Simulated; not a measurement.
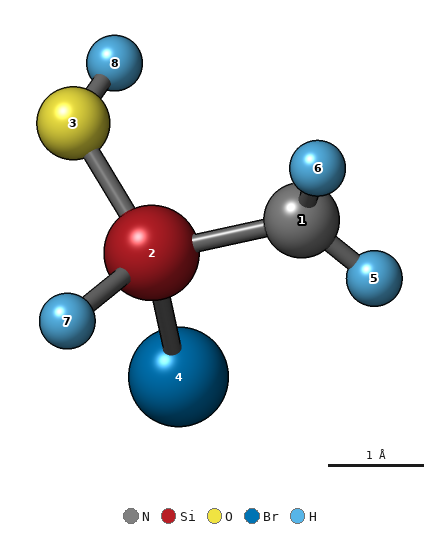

Figure 1. The starting structure (ball-and-stick view, seen at a tilt; atoms are numbered from 1 in the order of the input). Bond lengths as drawn: Br–Si 2.23 Å, H–N 1.01 Å, H–O 0.96 Å, H–Si 1.47 Å, N–Si 1.70 Å and O–Si 1.63 Å.

## Run report: SiNH₄BrO, molecular dynamics (part 1 of 2)

- system: SiNH₄BrO, SMILES N[SiH](O)Br
- method: RKS BLYP-d3bj/6-31G*

The geometry comes from this level: PBE0-D4/def2-TZVP. Figures and captions count atoms from 1; the log counts them from 0 in places.

Input file:
```yaml
crystal:
  periodic: [false, false, false]
  atoms:
    - {symbol: N, position_ang: [-0.904589, 0.788783, -0.057988]}
    - {symbol: Si, position_ang: [0.555225, -0.078739, -0.125591]}
    - {symbol: O, position_ang: [0.714854, -1.077542, 1.154293]}
    - {symbol: Br, position_ang: [0.459246, -1.176134, -2.061173]}
    - {symbol: H, position_ang: [-1.404781, 1.027722, -0.897233]}
    - {symbol: H, position_ang: [-1.108494, 1.414125, 0.704860]}
    - {symbol: H, position_ang: [1.808770, 0.697835, -0.122355]}
    - {symbol: H, position_ang: [-0.028032, -1.653150, 1.349287]}
basis:
  gaussian: {orbitals: "6-31G*"}
hamiltonian: {xc: {name: BLYP}, dispersion: d3bj}
md: {timestep: 1 fs, n_steps: 50, ensemble: nve, temperature: 500, initial_velocities: maxwell_boltzmann, seed: 586}
```

Hardware: 4 threads of INTEL XEON PLATINUM @ 2.10GHz, 23 GiB of memory available, shared host.

Command:
```bash
dft run in.yaml --threads 4 --pin off --events-out ev --progress --plain --max-ram 10444MiB
```

What the program printed:
```
Functional definition: BLYP
  name "BLYP"
  cite "Becke, Phys. Rev. A 38, 3098 (1988) doi:10.1103/PhysRevA.38.3098"
  cite "Lee, Yang & Parr, Phys. Rev. B 37, 785 (1988) doi:10.1103/PhysRevB.37.785"
  parameter beta = 0.0042
  parameter a = 0.04918
  parameter b = 0.132
  parameter c = 0.2533
  parameter d = 0.349
  exchange = b88_x(beta = beta)
  correlation = lyp_c(a = a, b = b, c = c, d = d)
1055 factors; their error is unknown
mean field evaluation 1: about -81507.4272 eV, gradient 8.3e1 eV
mean field evaluation 2: about -81461.8753 eV, gradient 1.6e2 eV
mean field evaluation 4: about -81519.6368 eV, gradient 1.5e1 eV
mean field evaluation 8: about -81520.0560 eV, gradient 1.6e-1 eV
mean field evaluation 16: about -81520.0021 eV, gradient 9.1e-5 eV
mean field -81520.00213098 eV, -2995.8048220716 hartree, gradient 1.7e-5 eV, S^2 0.000000; 0 other end points of the search recorded, 0 dependent functions left out
the calculation of the forces begins
reference -81520.00243350 eV, -2995.8048331888 hartree; 34, 34 occupied and 58, 58 virtual orbitals, 1055 factors
md step     0: t =     0.00 fs  T =   500.0 K  F+E_penalty+E_count = -81520.40071921 eV  E_kin = 0.387780 eV  conserved = -81520.01293921 eV  (27 SCF iters)
these checks for a lower state are left out or cut short: starts, cluster_reference, orbital_swaps, neighbouring_geometries, increment
1055 factors; their error is unknown
mean field -81519.99460512 eV, -2995.8045455011 hartree, gradient 3.9e-6 eV, S^2 0.000000; 0 other end points of the search recorded, 0 dependent functions left out
the calculation of the forces begins
reference -81519.99490719 eV, -2995.8045566021 hartree; 34, 34 occupied and 58, 58 virtual orbitals, 1055 factors
md step     1: t =     1.00 fs  T =   491.5 K  F+E_penalty+E_count = -81520.39246110 eV  E_kin = 0.381215 eV  conserved = -81520.01124593 eV  (29 SCF iters, 3 dispersion substeps)
[... from here on the SCF iterations and repeated set-up lines of each step are left out, up to the last step ...]
md step     2: t =     2.00 fs  T =   437.6 K  F+E_penalty+E_count = -81520.34659832 eV  E_kin = 0.339353 eV  conserved = -81520.00724494 eV  (30 SCF iters, 3 dispersion substeps)
md step     3: t =     3.00 fs  T =   404.9 K  F+E_penalty+E_count = -81520.32064685 eV  E_kin = 0.314009 eV  conserved = -81520.00663832 eV  (29 SCF iters, 3 dispersion substeps)
md step     4: t =     4.00 fs  T =   411.0 K  F+E_penalty+E_count = -81520.32694768 eV  E_kin = 0.318746 eV  conserved = -81520.00820121 eV  (30 SCF iters, 3 dispersion substeps)
md step     5: t =     5.00 fs  T =   425.9 K  F+E_penalty+E_count = -81520.34078378 eV  E_kin = 0.330330 eV  conserved = -81520.01045337 eV  (30 SCF iters, 3 dispersion substeps)
md step     6: t =     6.00 fs  T =   408.9 K  F+E_penalty+E_count = -81520.32796035 eV  E_kin = 0.317113 eV  conserved = -81520.01084771 eV  (31 SCF iters, 3 dispersion substeps)
md step     7: t =     7.00 fs  T =   359.4 K  F+E_penalty+E_count = -81520.28601203 eV  E_kin = 0.278751 eV  conserved = -81520.00726078 eV  (30 SCF iters, 3 dispersion substeps)
md step     8: t =     8.00 fs  T =   333.2 K  F+E_penalty+E_count = -81520.26458250 eV  E_kin = 0.258429 eV  conserved = -81520.00615335 eV  (30 SCF iters, 3 dispersion substeps)
md step     9: t =     9.00 fs  T =   341.6 K  F+E_penalty+E_count = -81520.27586950 eV  E_kin = 0.264950 eV  conserved = -81520.01091931 eV  (30 SCF iters, 3 dispersion substeps)
md step    10: t =    10.00 fs  T =   316.8 K  F+E_penalty+E_count = -81520.25723627 eV  E_kin = 0.245685 eV  conserved = -81520.01155095 eV  (30 SCF iters, 3 dispersion substeps)
md step    11: t =    11.00 fs  T =   247.4 K  F+E_penalty+E_count = -81520.19899723 eV  E_kin = 0.191903 eV  conserved = -81520.00709448 eV  (29 SCF iters, 3 dispersion substeps)
md step    12: t =    12.00 fs  T =   200.8 K  F+E_penalty+E_count = -81520.16146748 eV  E_kin = 0.155705 eV  conserved = -81520.00576242 eV  (31 SCF iters, 3 dispersion substeps)
md step    13: t =    13.00 fs  T =   205.0 K  F+E_penalty+E_count = -81520.16684209 eV  E_kin = 0.158959 eV  conserved = -81520.00788356 eV  (30 SCF iters, 3 dispersion substeps)
md step    14: t =    14.00 fs  T =   224.9 K  F+E_penalty+E_count = -81520.18455364 eV  E_kin = 0.174393 eV  conserved = -81520.01016024 eV  (30 SCF iters, 3 dispersion substeps)
md step    15: t =    15.00 fs  T =   218.3 K  F+E_penalty+E_count = -81520.17964923 eV  E_kin = 0.169269 eV  conserved = -81520.01038061 eV  (30 SCF iters, 3 dispersion substeps)
md step    16: t =    16.00 fs  T =   188.6 K  F+E_penalty+E_count = -81520.15297219 eV  E_kin = 0.146283 eV  conserved = -81520.00668927 eV  (30 SCF iters, 3 dispersion substeps)
md step    17: t =    17.00 fs  T =   199.2 K  F+E_penalty+E_count = -81520.15908844 eV  E_kin = 0.154471 eV  conserved = -81520.00461768 eV  (30 SCF iters, 3 dispersion substeps)
md step    18: t =    18.00 fs  T =   276.0 K  F+E_penalty+E_count = -81520.22364382 eV  E_kin = 0.214085 eV  conserved = -81520.00955931 eV  (30 SCF iters, 3 dispersion substeps)
md step    19: t =    19.00 fs  T =   344.8 K  F+E_penalty+E_count = -81520.27957483 eV  E_kin = 0.267439 eV  conserved = -81520.01213577 eV  (30 SCF iters, 3 dispersion substeps)
md step    20: t =    20.00 fs  T =   361.2 K  F+E_penalty+E_count = -81520.28870063 eV  E_kin = 0.280104 eV  conserved = -81520.00859681 eV  (30 SCF iters, 3 dispersion substeps)
md step    21: t =    21.00 fs  T =   370.6 K  F+E_penalty+E_count = -81520.29476626 eV  E_kin = 0.287431 eV  conserved = -81520.00733542 eV  (30 SCF iters, 3 dispersion substeps)
md step    22: t =    22.00 fs  T =   398.1 K  F+E_penalty+E_count = -81520.31799747 eV  E_kin = 0.308782 eV  conserved = -81520.00921512 eV  (30 SCF iters, 3 dispersion substeps)
md step    23: t =    23.00 fs  T =   416.1 K  F+E_penalty+E_count = -81520.33317936 eV  E_kin = 0.322688 eV  conserved = -81520.01049176 eV  (30 SCF iters, 3 dispersion substeps)
md step    24: t =    24.00 fs  T =   398.9 K  F+E_penalty+E_count = -81520.31964305 eV  E_kin = 0.309384 eV  conserved = -81520.01025918 eV  (30 SCF iters, 3 dispersion substeps)
md step    25: t =    25.00 fs  T =   356.2 K  F+E_penalty+E_count = -81520.28361399 eV  E_kin = 0.276256 eV  conserved = -81520.00735838 eV  (29 SCF iters, 3 dispersion substeps)
md step    26: t =    26.00 fs  T =   340.7 K  F+E_penalty+E_count = -81520.26934930 eV  E_kin = 0.264234 eV  conserved = -81520.00511550 eV  (29 SCF iters, 3 dispersion substeps)
md step    27: t =    27.00 fs  T =   380.3 K  F+E_penalty+E_count = -81520.30443842 eV  E_kin = 0.294972 eV  conserved = -81520.00946623 eV  (31 SCF iters, 3 dispersion substeps)
md step    28: t =    28.00 fs  T =   406.2 K  F+E_penalty+E_count = -81520.32845190 eV  E_kin = 0.315023 eV  conserved = -81520.01342900 eV  (30 SCF iters, 3 dispersion substeps)
md step    29: t =    29.00 fs  T =   360.4 K  F+E_penalty+E_count = -81520.28903136 eV  E_kin = 0.279475 eV  conserved = -81520.00955636 eV  (29 SCF iters, 3 dispersion substeps)
md step    30: t =    30.00 fs  T =   299.2 K  F+E_penalty+E_count = -81520.23814624 eV  E_kin = 0.232066 eV  conserved = -81520.00608059 eV  (30 SCF iters, 3 dispersion substeps)
md step    31: t =    31.00 fs  T =   281.0 K  F+E_penalty+E_count = -81520.22602039 eV  E_kin = 0.217916 eV  conserved = -81520.00810401 eV  (30 SCF iters, 3 dispersion substeps)
md step    32: t =    32.00 fs  T =   279.6 K  F+E_penalty+E_count = -81520.22718363 eV  E_kin = 0.216877 eV  conserved = -81520.01030656 eV  (30 SCF iters, 3 dispersion substeps)
md step    33: t =    33.00 fs  T =   252.6 K  F+E_penalty+E_count = -81520.20637636 eV  E_kin = 0.195944 eV  conserved = -81520.01043193 eV  (30 SCF iters, 3 dispersion substeps)
md step    34: t =    34.00 fs  T =   199.7 K  F+E_penalty+E_count = -81520.16256935 eV  E_kin = 0.154869 eV  conserved = -81520.00769990 eV  (30 SCF iters, 3 dispersion substeps)
md step    35: t =    35.00 fs  T =   172.1 K  F+E_penalty+E_count = -81520.13839516 eV  E_kin = 0.133469 eV  conserved = -81520.00492604 eV  (30 SCF iters, 3 dispersion substeps)
md step    36: t =    36.00 fs  T =   208.3 K  F+E_penalty+E_count = -81520.17002629 eV  E_kin = 0.161538 eV  conserved = -81520.00848847 eV  (29 SCF iters, 3 dispersion substeps)
md step    37: t =    37.00 fs  T =   250.2 K  F+E_penalty+E_count = -81520.20689071 eV  E_kin = 0.194072 eV  conserved = -81520.01281824 eV  (30 SCF iters, 3 dispersion substeps)
md step    38: t =    38.00 fs  T =   235.3 K  F+E_penalty+E_count = -81520.19140506 eV  E_kin = 0.182521 eV  conserved = -81520.00888449 eV  (29 SCF iters, 3 dispersion substeps)
md step    39: t =    39.00 fs  T =   220.8 K  F+E_penalty+E_count = -81520.17582347 eV  E_kin = 0.171265 eV  conserved = -81520.00455858 eV  (30 SCF iters, 3 dispersion substeps)
md step    40: t =    40.00 fs  T =   272.5 K  F+E_penalty+E_count = -81520.21905407 eV  E_kin = 0.211319 eV  conserved = -81520.00773538 eV  (31 SCF iters, 3 dispersion substeps)
md step    41: t =    41.00 fs  T =   346.5 K  F+E_penalty+E_count = -81520.28003801 eV  E_kin = 0.268711 eV  conserved = -81520.01132728 eV  (30 SCF iters, 3 dispersion substeps)
md step    42: t =    42.00 fs  T =   376.4 K  F+E_penalty+E_count = -81520.30332204 eV  E_kin = 0.291942 eV  conserved = -81520.01138050 eV  (30 SCF iters, 3 dispersion substeps)
md step    43: t =    43.00 fs  T =   357.6 K  F+E_penalty+E_count = -81520.28602244 eV  E_kin = 0.277317 eV  conserved = -81520.00870575 eV  (30 SCF iters, 3 dispersion substeps)
md step    44: t =    44.00 fs  T =   337.4 K  F+E_penalty+E_count = -81520.26821827 eV  E_kin = 0.261708 eV  conserved = -81520.00651052 eV  (31 SCF iters, 3 dispersion substeps)
md step    45: t =    45.00 fs  T =   350.1 K  F+E_penalty+E_count = -81520.28023769 eV  E_kin = 0.271533 eV  conserved = -81520.00870501 eV  (31 SCF iters, 3 dispersion substeps)
md step    46: t =    46.00 fs  T =   359.0 K  F+E_penalty+E_count = -81520.29045891 eV  E_kin = 0.278428 eV  conserved = -81520.01203077 eV  (31 SCF iters, 3 dispersion substeps)
md step    47: t =    47.00 fs  T =   314.3 K  F+E_penalty+E_count = -81520.25374921 eV  E_kin = 0.243788 eV  conserved = -81520.00996150 eV  (31 SCF iters, 3 dispersion substeps)
md step    48: t =    48.00 fs  T =   252.7 K  F+E_penalty+E_count = -81520.20092641 eV  E_kin = 0.195947 eV  conserved = -81520.00497962 eV  (31 SCF iters, 3 dispersion substeps)
md step    49: t =    49.00 fs  T =   249.4 K  F+E_penalty+E_count = -81520.19970734 eV  E_kin = 0.193432 eV  conserved = -81520.00627568 eV  (31 SCF iters, 3 dispersion substeps)
these checks for a lower state are left out or cut short: starts, cluster_reference, orbital_swaps, neighbouring_geometries, increment
1055 factors; their error is unknown
mean field -81519.85399458 eV, -2995.7993781590 hartree, gradient 7.7e-6 eV, S^2 0.000000; 0 other end points of the search recorded, 0 dependent functions left out
the calculation of the forces begins
reference -81519.85429997 eV, -2995.7993893820 hartree; 34, 34 occupied and 58, 58 virtual orbitals, 1055 factors
1055 factors; their error is unknown
mean field evaluation 416: about -81518.5917 eV, gradient 2.2e1 eV
mean field -81519.85399458 eV, -2995.7993781590 hartree, gradient 1.6e-5 eV, S^2 0.000000; 1 other end points of the search recorded, 0 dependent functions left out
the calculation of the forces begins
reference -81519.85429997 eV, -2995.7993893820 hartree; 34, 34 occupied and 58, 58 virtual orbitals, 1055 factors
md step    50: t =    50.00 fs  T =   286.4 K  F+E_penalty+E_count = -81520.23328635 eV  E_kin = 0.222151 eV  conserved = -81520.01113564 eV  (31 SCF iters, 3 dispersion substeps)
```

Cost: the run behind this (8 atoms in its input) took 29 s of wall time on 4 threads of Intel Xeon Platinum 8581C. The machine was shared, so the time is rough. The program was a development build.
